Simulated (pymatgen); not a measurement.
# Diffraction lines of Al₂O₃

Corundum (Al₂O₃) in the trigonal space group R3̄c, with a = 4.761 Å and c = 12.996 Å. What is shown is a simulation from the crystal structure: Cu Kα radiation (1.5418 Å), from 5° to 80°, kinematic theory, B factors of 1.8 to 2.1 Å². Lines under 1 % of the strongest are left out.

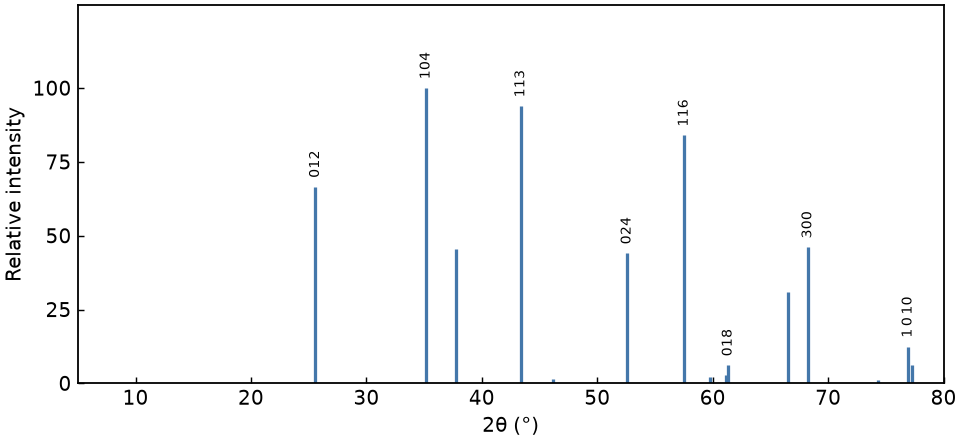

The strongest line is (104) at 2θ = 35.17°, which by Bragg's law belongs to a spacing of 2.552 Å. The next strongest, (113) at 43.38°, reaches 94 % of it. The first line, (012) at 25.59°, comes from the widest-spaced planes that reflect noticeably, 3.481 Å apart. Eight lines reach a fifth of the strongest: (012), (104), (110), (113), (024), (116), (214) and (300).

Measured cost: 1.3 s on 1 thread of Arm Neoverse V2, shared host (pymatgen, X-ray powder pattern, Al2O3).
